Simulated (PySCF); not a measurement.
**From one method to the next for GeP⁻**

Aim: see what other levels and later steps give for GeP⁻.

Computed with PySCF 2.14.0. Level: each script names its method and basis.

1 further run of the same task is left out (it didn't finish).

## Step 1: The starting structure

GeP⁻: 2 atoms, charge -1, spin multiplicity 1.

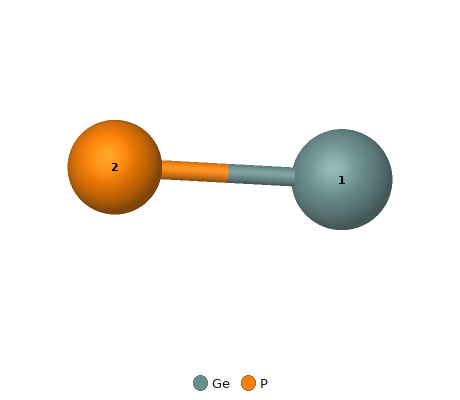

The starting geometry (germanium teal, phosphorus orange); atoms are numbered from 1 in the order of the file.

## Step 2: The base run

Input file input.py:

```python
from pyscf import gto, dft

mol = gto.M(
    atom='Ge 0 0 0; P 0 0 2.441',
    basis='6-31g',
    charge=-1,
    spin=0,
    verbose=4,
)
mf = dft.UKS(mol, xc='camb3lyp')
mf.kernel()
g = mf.nuc_grad_method()
g.grid_response = True
g.kernel()
mf.dip_moment()
print('orbital energies (hartree):', [e[max(0, n-3):n+3].round(4) for e, n in zip(mf.mo_energy, mol.nelec)])
```

Run with:

```
OMP_NUM_THREADS=1 python input.py
```

Standard output:

```text
PySCF version 2.14.0

[INPUT] verbose = 4
[INPUT] num. atoms = 2
[INPUT] num. electrons = 48
[INPUT] charge = -1
[INPUT] spin (= nelec alpha-beta = 2S) = 0
[INPUT] symmetry False subgroup None
[INPUT] Mole.unit = angstrom
[INPUT] Symbol           X                Y                Z      unit          X                Y                Z       unit  Magmom
[INPUT]  1 Ge     0.000000000000   0.000000000000   0.000000000000 AA    0.000000000000   0.000000000000   0.000000000000 Bohr   0.0
[INPUT]  2 P      0.000000000000   0.000000000000   2.441000000000 AA    0.000000000000   0.000000000000   4.612821470063 Bohr   0.0

nuclear repulsion = 104.057788300533
number of shells = 18
number of NR pGTOs = 136
number of NR cGTOs = 40
basis = 6-31g
ecp = {}

******** <class 'pyscf.dft.uks.UKS'> ********
method = UKS
initial guess = minao
damping factor = 0
level_shift factor = 0
DIIS = <class 'pyscf.scf.diis.CDIIS'>
diis_start_cycle = 1
diis_space = 8
diis_damp = 0
SCF conv_tol = 1e-09
SCF conv_tol_grad = None
SCF max_cycles = 50
direct_scf = True
direct_scf_tol = 1e-13
number electrons alpha = 24  beta = 24
XC library pyscf.dft.libxc version 7.0.0
    S. Lehtola, C. Steigemann, M. J.T. Oliveira, and M. A.L. Marques.,  SoftwareX 7, 1–5 (2018)
XC functionals = camb3lyp
    T. Yanai, D. P. Tew, and N. C. Handy.,  Chem. Phys. Lett. 393, 51 (2004)
radial grids:
    Treutler-Ahlrichs [JCP 102, 346 (1995); DOI:10.1063/1.469408] (M4) radial grids

becke partition: Becke, JCP 88, 2547 (1988); DOI:10.1063/1.454033
pruning grids: <function nwchem_prune>
grids dens level: 3
symmetrized grids: False
atomic radii adjust function: <function treutler_atomic_radii_adjust>
small_rho_cutoff = 0
Set gradient conv threshold to 3.16228e-05
tot grids = 39824
init E= -2417.15172639192
[... the frontier-level lines of each cycle are left out ...]
cycle= 1 E= -2417.89392574469  delta_E= -0.742  |g|= 0.423  |ddm|= 1.15
cycle= 2 E= -2416.88223334072  delta_E= 1.01  |g|= 0.973  |ddm|= 2.11
cycle= 3 E= -2418.08169104314  delta_E= -1.2  |g|= 0.0964  |ddm|= 1.75
cycle= 4 E= -2418.08604638808  delta_E= -0.00436  |g|= 0.0391  |ddm|= 0.123
cycle= 5 E= -2418.08684076268  delta_E= -0.000794  |g|= 0.00401  |ddm|= 0.0354
cycle= 6 E= -2418.08686655364  delta_E= -2.58e-05  |g|= 0.00155  |ddm|= 0.0143
cycle= 7 E= -2418.08686966312  delta_E= -3.11e-06  |g|= 0.00184  |ddm|= 0.00651
cycle= 8 E= -2418.08687234791  delta_E= -2.68e-06  |g|= 0.000942  |ddm|= 0.0034
cycle= 9 E= -2418.08687307673  delta_E= -7.29e-07  |g|= 0.000285  |ddm|= 0.00122
cycle= 10 E= -2418.0868731504  delta_E= -7.37e-08  |g|= 1.55e-05  |ddm|= 0.000432
cycle= 11 E= -2418.08687315212  delta_E= -1.72e-09  |g|= 1.32e-05  |ddm|= 7.28e-05
cycle= 12 E= -2418.08687314666  delta_E= 5.46e-09  |g|= 8.58e-06  |ddm|= 0.000277
cycle= 13 E= -2418.08687314395  delta_E= 2.71e-09  |g|= 7.6e-07  |ddm|= 0.00037
cycle= 14 E= -2418.08687314395  delta_E=    0  |g|= 3.47e-07  |ddm|= 1.03e-05
Extra cycle  E= -2418.08687314395  delta_E= -4.55e-13  |g|= 3.25e-07  |ddm|= 1.76e-06
converged SCF energy = -2418.08687314395  <S^2> = 5.1230131e-12  2S+1 = 1

******** <class 'pyscf.grad.uks.Gradients'> for <class 'pyscf.dft.uks.UKS'> ********
unit = Eh/Bohr
grid_response = True
--------------- UKS gradients ---------------
         x                y                z
0 Ge    -0.0000000000    -0.0000000000    -0.0797546777
1 P     0.0000000000     0.0000000000     0.0797546777
----------------------------------------------

WARN: System has nonzero charge -1; the dipole moment is origin-dependent.
Location of origin: [0. 0. 0.]

Dipole moment(X, Y, Z, Debye): -0.00000, -0.00000, -7.17794
orbital energies (hartree): [array([-0.0703, -0.0482, -0.0482,  0.1468,  0.1468,  0.2323]), array([-0.0703, -0.0482, -0.0482,  0.1468,  0.1468,  0.2323])]
```

It took 9.9 s on 1 thread of Arm Neoverse V2, shared host; peak memory 0.25 GiB.

In short: E(SCF) = -2418.086873 Eh, 14 cycles, gradient on the second atom 0.0798 Eh/bohr.

The bond length is a typed value, not an optimised one. The dipole of an ion depends on the origin.

## Step 3: MP2 (UHF)

Run 1 changes step after the SCF: gradient → mp2; SCF type: UKS → UHF; functional: camb3lyp → none (Hartree–Fock); frozen orbitals: none → 14.

Input file input.py:

```python
from pyscf import gto, scf, mp

mol = gto.M(
    atom='Ge 0 0 0; P 0 0 2.441',
    basis='6-31g',
    charge=-1,
    spin=0,
    verbose=4,
)
mf = scf.UHF(mol)
mf.kernel()
mp.MP2(mf, frozen=14).kernel()
mf.dip_moment()
print('orbital energies (hartree):', [e[max(0, n-3):n+3].round(4) for e, n in zip(mf.mo_energy, mol.nelec)])
```

Run with:

```
OMP_NUM_THREADS=1 python input.py
```

Standard output:

```text
PySCF version 2.14.0

[INPUT] verbose = 4
[INPUT] num. atoms = 2
[INPUT] num. electrons = 48
[INPUT] charge = -1
[INPUT] spin (= nelec alpha-beta = 2S) = 0
[INPUT] symmetry False subgroup None
[INPUT] Mole.unit = angstrom
[INPUT] Symbol           X                Y                Z      unit          X                Y                Z       unit  Magmom
[INPUT]  1 Ge     0.000000000000   0.000000000000   0.000000000000 AA    0.000000000000   0.000000000000   0.000000000000 Bohr   0.0
[INPUT]  2 P      0.000000000000   0.000000000000   2.441000000000 AA    0.000000000000   0.000000000000   4.612821470063 Bohr   0.0

nuclear repulsion = 104.057788300533
number of shells = 18
number of NR pGTOs = 136
number of NR cGTOs = 40
basis = 6-31g
ecp = {}

******** <class 'pyscf.scf.uhf.UHF'> ********
method = UHF
initial guess = minao
damping factor = 0
level_shift factor = 0
DIIS = <class 'pyscf.scf.diis.CDIIS'>
diis_start_cycle = 1
diis_space = 8
diis_damp = 0
SCF conv_tol = 1e-09
SCF conv_tol_grad = None
SCF max_cycles = 50
direct_scf = True
direct_scf_tol = 1e-13
number electrons alpha = 24  beta = 24
Set gradient conv threshold to 3.16228e-05
init E= -2414.66454052393
[... the frontier-level lines of each cycle are left out ...]
cycle= 1 E= -2415.55989614538  delta_E= -0.895  |g|= 0.355  |ddm|= 1.13
cycle= 2 E= -2415.33446784397  delta_E= 0.225  |g|= 0.605  |ddm|= 1.36
cycle= 3 E= -2415.70220849172  delta_E= -0.368  |g|= 0.0437  |ddm|= 0.905
cycle= 4 E= -2415.70291809998  delta_E= -0.00071  |g|= 0.0146  |ddm|= 0.0621
cycle= 5 E= -2415.7030723742  delta_E= -0.000154  |g|= 0.00457  |ddm|= 0.0334
cycle= 6 E= -2415.70310327334  delta_E= -3.09e-05  |g|= 0.00113  |ddm|= 0.0176
cycle= 7 E= -2415.7031075739  delta_E= -4.3e-06  |g|= 0.000712  |ddm|= 0.00564
cycle= 8 E= -2415.70311022972  delta_E= -2.66e-06  |g|= 0.000342  |ddm|= 0.00568
cycle= 9 E= -2415.70311093265  delta_E= -7.03e-07  |g|= 0.000364  |ddm|= 0.00135
cycle= 10 E= -2415.70310973416  delta_E= 1.2e-06  |g|= 0.000111  |ddm|= 0.00293
cycle= 11 E= -2415.70310965333  delta_E= 8.08e-08  |g|= 1.52e-05  |ddm|= 0.00107
cycle= 12 E= -2415.70310965382  delta_E= -4.89e-10  |g|= 3.8e-06  |ddm|= 8.83e-05
Extra cycle  E= -2415.70310965387  delta_E= -5.14e-11  |g|= 2.86e-06  |ddm|= 1.75e-05
converged SCF energy = -2415.70310965387  <S^2> = 1.8017801e-09  2S+1 = 1

******** <class 'pyscf.mp.ump2.UMP2'> ********
nocc = (np.int64(10), np.int64(10)), nmo = (26, 26)
frozen orbitals 14
E(UMP2) = -2416.00357846034  E_corr = -0.300468806471108
E(SCS-UMP2) = -2415.98102626267  E_corr = -0.277916608798658
E_corr(same-spin) = -0.0953607218846211
E_corr(oppo-spin) = -0.205108084586487

WARN: System has nonzero charge -1; the dipole moment is origin-dependent.
Location of origin: [0. 0. 0.]

Dipole moment(X, Y, Z, Debye): -0.00000,  0.00000, -7.83753
orbital energies (hartree): [array([-0.1081, -0.0713, -0.0713,  0.1997,  0.1997,  0.291 ]), array([-0.1081, -0.0713, -0.0713,  0.1997,  0.1997,  0.291 ])]
```

Wall time 0.97 s (1 thread of Arm Neoverse V2, shared host).

This run: E(SCF) = -2415.703110 Eh, 12 cycles, E(MP2) − E(SCF) = -0.30047 Eh.

## Step 4: Hse06

Run 2 changes functional: camb3lyp → hse06.

input.py, as its differences from that of step 2:

```diff
@@ -9,3 +9,3 @@
 )
-mf = dft.UKS(mol, xc='camb3lyp')
+mf = dft.UKS(mol, xc='hse06')
 mf.kernel()
```

Run with:

```
OMP_NUM_THREADS=1 python input.py
```

Standard output:

```text
PySCF version 2.14.0

[INPUT] verbose = 4
[INPUT] num. atoms = 2
[INPUT] num. electrons = 48
[INPUT] charge = -1
[INPUT] spin (= nelec alpha-beta = 2S) = 0
[INPUT] symmetry False subgroup None
[INPUT] Mole.unit = angstrom
[INPUT] Symbol           X                Y                Z      unit          X                Y                Z       unit  Magmom
[INPUT]  1 Ge     0.000000000000   0.000000000000   0.000000000000 AA    0.000000000000   0.000000000000   0.000000000000 Bohr   0.0
[INPUT]  2 P      0.000000000000   0.000000000000   2.441000000000 AA    0.000000000000   0.000000000000   4.612821470063 Bohr   0.0

nuclear repulsion = 104.057788300533
number of shells = 18
number of NR pGTOs = 136
number of NR cGTOs = 40
basis = 6-31g
ecp = {}

******** <class 'pyscf.dft.uks.UKS'> ********
method = UKS
initial guess = minao
damping factor = 0
level_shift factor = 0
DIIS = <class 'pyscf.scf.diis.CDIIS'>
diis_start_cycle = 1
diis_space = 8
diis_damp = 0
SCF conv_tol = 1e-09
SCF conv_tol_grad = None
SCF max_cycles = 50
direct_scf = True
direct_scf_tol = 1e-13
number electrons alpha = 24  beta = 24
XC library pyscf.dft.libxc version 7.0.0
    S. Lehtola, C. Steigemann, M. J.T. Oliveira, and M. A.L. Marques.,  SoftwareX 7, 1–5 (2018)
XC functionals = hse06
    J. Heyd, G. E. Scuseria, and M. Ernzerhof.,  J. Chem. Phys. 118, 8207 (2003)
    J. Heyd, G. E. Scuseria, and M. Ernzerhof.,  J. Chem. Phys. 124, 219906 (2006)
    A. V. Krukau, O. A. Vydrov, A. F. Izmaylov, and G. E. Scuseria.,  J. Chem. Phys. 125, 224106 (2006)
radial grids:
    Treutler-Ahlrichs [JCP 102, 346 (1995); DOI:10.1063/1.469408] (M4) radial grids

becke partition: Becke, JCP 88, 2547 (1988); DOI:10.1063/1.454033
pruning grids: <function nwchem_prune>
grids dens level: 3
symmetrized grids: False
atomic radii adjust function: <function treutler_atomic_radii_adjust>
small_rho_cutoff = 0
Set gradient conv threshold to 3.16228e-05
tot grids = 39824
init E= -2416.77424179081
[... the frontier-level lines of each cycle are left out ...]
cycle= 1 E= -2417.40085541692  delta_E= -0.627  |g|= 0.432  |ddm|= 1.17
cycle= 2 E= -2415.64103301332  delta_E= 1.76  |g|= 1.03  |ddm|= 2.94
cycle= 3 E= -2417.53734619796  delta_E= -1.9  |g|= 0.257  |ddm|= 2.83
cycle= 4 E= -2417.5515350248  delta_E= -0.0142  |g|= 0.226  |ddm|= 0.239
cycle= 5 E= -2417.57000868934  delta_E= -0.0185  |g|= 0.183  |ddm|= 0.0737
cycle= 6 E= -2417.56033502659  delta_E= 0.00967  |g|= 0.201  |ddm|= 0.0947
cycle= 7 E= -2417.56140580595  delta_E= -0.00107  |g|= 0.199  |ddm|= 0.0128
cycle= 8 E= -2417.56734984876  delta_E= -0.00594  |g|= 0.184  |ddm|= 0.0299
cycle= 9 E= -2417.58814397275  delta_E= -0.0208  |g|= 0.116  |ddm|= 0.101
cycle= 10 E= -2417.60061494147  delta_E= -0.0125  |g|= 0.0266  |ddm|= 0.141
cycle= 11 E= -2417.60135290662  delta_E= -0.000738  |g|= 0.00125  |ddm|= 0.0494
cycle= 12 E= -2417.60137326532  delta_E= -2.04e-05  |g|= 0.00196  |ddm|= 0.0111
cycle= 13 E= -2417.60132198797  delta_E= 5.13e-05  |g|= 0.00275  |ddm|= 0.0238
cycle= 14 E= -2417.60113096184  delta_E= 0.000191  |g|= 0.00643  |ddm|= 0.168
cycle= 15 E= -2417.60116913792  delta_E= -3.82e-05  |g|= 0.000491  |ddm|= 0.0113
cycle= 16 E= -2417.60116951359  delta_E= -3.76e-07  |g|= 0.000258  |ddm|= 0.00848
cycle= 17 E= -2417.60116987908  delta_E= -3.65e-07  |g|= 5.88e-05  |ddm|= 0.00331
cycle= 18 E= -2417.60116988118  delta_E= -2.09e-09  |g|= 1.56e-06  |ddm|= 0.00045
cycle= 19 E= -2417.60116988118  delta_E= -3.64e-12  |g|= 3.41e-06  |ddm|= 6.46e-05
Extra cycle  E= -2417.60116988079  delta_E= 3.88e-10  |g|= 2.06e-05  |ddm|= 2.97e-05
converged SCF energy = -2417.60116988079  <S^2> = 3.5291059e-09  2S+1 = 1

******** <class 'pyscf.grad.uks.Gradients'> for <class 'pyscf.dft.uks.UKS'> ********
unit = Eh/Bohr
grid_response = True
--------------- UKS gradients ---------------
         x                y                z
0 Ge     0.0000000000     0.0000000000    -0.0705244553
1 P    -0.0000000000    -0.0000000000     0.0705244553
----------------------------------------------

WARN: System has nonzero charge -1; the dipole moment is origin-dependent.
Location of origin: [0. 0. 0.]

Dipole moment(X, Y, Z, Debye):  0.00000,  0.00000, -6.99803
orbital energies (hartree): [array([-0.0195, -0.0009, -0.0009,  0.0971,  0.0971,  0.1846]), array([-0.0195, -0.0009, -0.0009,  0.0971,  0.0971,  0.1846])]
```

Wall time 14 s (1 thread of Arm Neoverse V2, shared host).

This run: E(SCF) = -2417.601170 Eh, gradient on the second atom 0.0705 Eh/bohr.

[end of part 1 of 2]
